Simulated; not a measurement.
## CH9FSi2: single-point calculation

The run: single-point calculation of CH9FSi2. Method and program: RKS PBE0-D4/def2-TZVPP.

The geometry is the reactant side of a reaction. The reaction was set up to form Si1–Si7 and F2–H6 and to break Si1–F2 and H6–Si7 (atoms counted from 1 in the order of the input); sticks are drawn by distance alone. The geometry comes from this level: PBE0-D4/def2-TZVP.

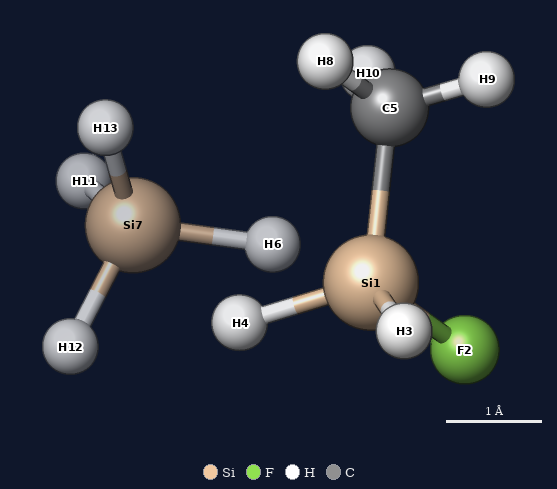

*The structure (ball-and-stick view, seen at a tilt; atoms are numbered from 1 in the order of the input).*

## Results in brief

```csv
quantity,value
outcome,converged
total energy,−19648.8540 eV
mean-field energy,−19648.6667 eV
dispersion energy,−0.1873 eV
SCF solution under orbital rotations,stable
HOMO,−9.24 eV
LUMO,0.39 eV
hardware,"8 threads of AMD EPYC, 31 GiB of memory available, shared host"
wall time,0.8 s (CPU time 5 s)
peak memory,0.7 GiB
```

## Input file
```yaml
crystal:
  periodic: [false, false, false]
  atoms:
    - {symbol: Si, position_ang: [-1.053108, -1.006528, 0.902246]}
    - {symbol: F, position_ang: [-0.688742, -2.297784, 0.023420]}
    - {symbol: H, position_ang: [-2.134027, -1.402222, 1.840270]}
    - {symbol: H, position_ang: [-1.563592, 0.031851, -0.029959]}
    - {symbol: C, position_ang: [0.455592, -0.427060, 1.807712]}
    - {symbol: H, position_ang: [0.854766, -0.219258, -1.813433]}
    - {symbol: Si, position_ang: [0.534981, 1.200158, -2.110398]}
    - {symbol: H, position_ang: [0.216742, 0.460003, 2.401320]}
    - {symbol: H, position_ang: [0.826566, -1.199404, 2.485169]}
    - {symbol: H, position_ang: [1.254795, -0.163865, 1.111671]}
    - {symbol: H, position_ang: [1.512882, 1.732249, -3.093303]}
    - {symbol: H, position_ang: [-0.836522, 1.298450, -2.667765]}
    - {symbol: H, position_ang: [0.619765, 1.993312, -0.856949]}
basis:
  gaussian: {orbitals: def2-TZVPP}
hamiltonian: {xc: pbe0, dispersion: d4}
output: {orbitals: {seedname: orbitals}}
```

Launched with:
```bash
dft run in.yaml --threads 8 --pin off --events-out ev --progress --plain --max-ram 19148MiB
```

## Output
```
Functional definition: PBE0
  name "PBE0"
  cite "Adamo & Barone, J. Chem. Phys. 110, 6158 (1999) doi:10.1063/1.478522"
  cite "Perdew, Burke & Ernzerhof, Phys. Rev. Lett. 77, 3865 (1996) doi:10.1103/PhysRevLett.77.3865"
  parent pbe
  parameter a = 0.25
  parameter kappa = 0.804
  parameter beta = 0.06672455060314922
  exchange = (1 - a)*pbe_x(kappa = kappa, mu = beta*pi^2/3) + a*exact_x
  correlation = pbe_c(beta = beta)
1449 factors; their error is unknown
mean field evaluation 1: about -19642.7438 eV, gradient 5.5e1 eV
mean field evaluation 2: about -19640.4768 eV, gradient 6.3e1 eV
mean field evaluation 4: about -19648.6059 eV, gradient 3.5e0 eV
mean field evaluation 8: about -19648.6287 eV, gradient 7.6e-2 eV
mean field evaluation 16: about -19648.6667 eV, gradient 4.1e-5 eV
mean field -19648.66670034 eV, -722.0751828928 hartree, gradient 4.1e-5 eV, S^2 0.000000; 0 other end points of the search recorded, 0 dependent functions left out
reference -19648.66673781 eV, -722.0751842698 hartree; 26, 26 occupied and 246, 246 virtual orbitals, 1449 factors
Total energy: -19648.85403268 eV, -722.0820672292 hartree
```

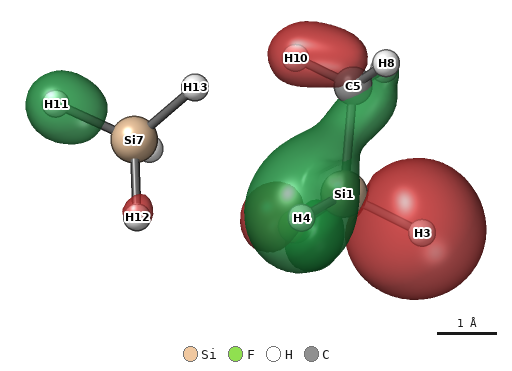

*The HOMO−1 at ±0.1 Å⁻³ᐟ² (green and red are the two phases), seen at a tilt.*

Its weight (Hirshfeld) is mainly on Si1 (30 %), H3 (30 %), H4 (15 %) and F2 (10 %). Its energy is −9.30 eV.

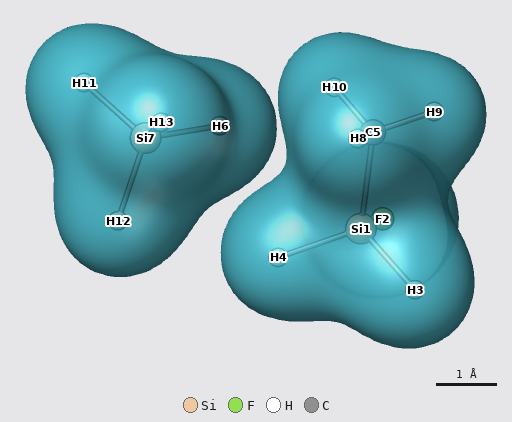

*Isosurface of the total electron density at 0.05 e/Å³ (cyan), seen at a tilt.*

At this value the surface falls into two separate pieces. It is pinched off along the Si···Si (4.06 Å) contacts. On the grid the lowest density along these lines, outside the cores, is 0.03 e/Å³ (Si···Si, 4.06 Å), 0.99 e/Å³ (Si–F, 1.60 Å), 0.87 e/Å³ (C–Si, 1.85 Å) and 1.9 e/Å³ (C–H, 1.09 Å).

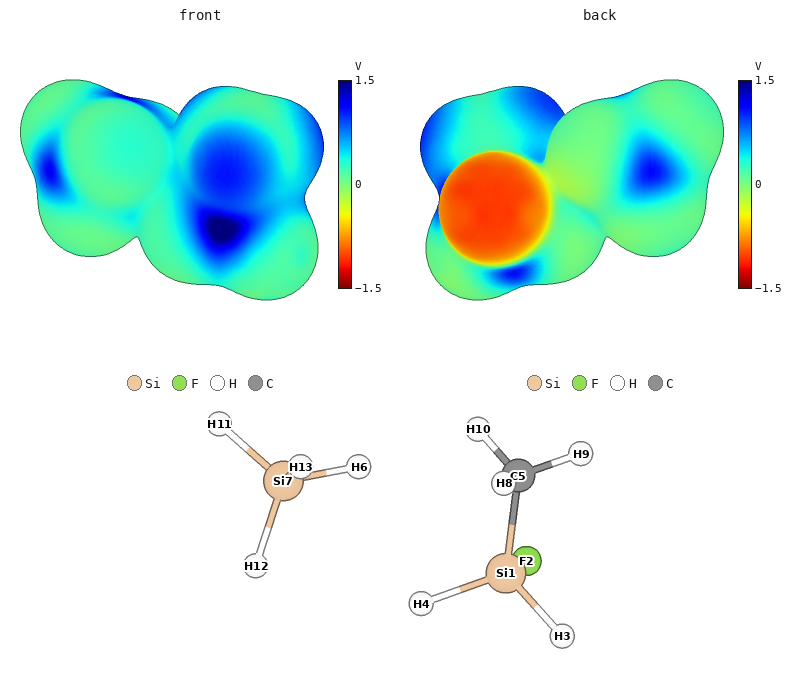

*The electrostatic potential painted on the density surface at 0.002 e/bohr³, seen at a tilt and from behind; the colour scale runs from red (negative) to blue (positive). The bare structure is drawn below in the same view.*

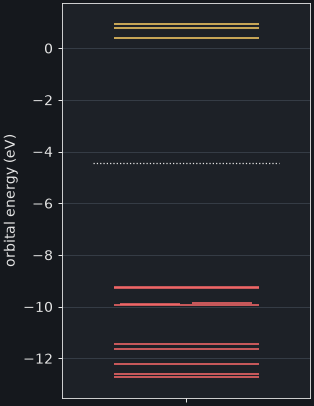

*Orbital energies near the frontier; the dotted line parts filled from empty levels, and levels within 0.02 eV of each other stand side by side.*

Highest filled −9.24 eV, lowest empty 0.39 eV, 9.63 eV apart.
